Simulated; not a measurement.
# Atoms in LiCr₄GaS₈

LiCr₄GaS₈ (space group F4̄3m, No. 216); a = 10.060 Å. The picture shows the structure after relaxing cell and atoms with PBE.

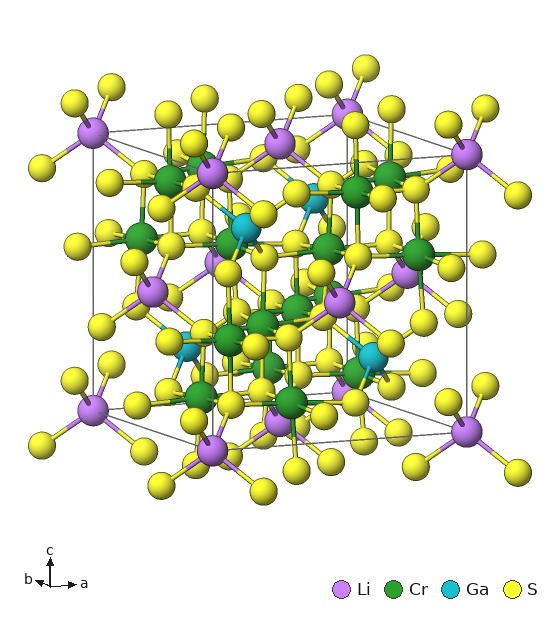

Thin lines mark the conventional cell. Atoms beyond the cell are drawn where they complete the neighbours of those inside.

## Questions

1. How many S atoms surround each Li, and how are they arranged?
2. By how many S atoms is Cr surrounded, and in which shape?
3. By how many S atoms is Ga surrounded, and in which shape?

## Answers

1. Four S, at the corners of a regular tetrahedron, 2.38 Å away.
2. Six S, at the corners of an octahedron, 2.36–2.47 Å away.
3. Four S, at the corners of a regular tetrahedron, 2.35 Å away.

The run (cell relaxation, PBE, spin-polarised, LiCr4GaS8, 14 atoms, k-mesh 6×6×6, cutoff 420 eV) took 43 s on 8 threads of Arm Neoverse V2, shared host.
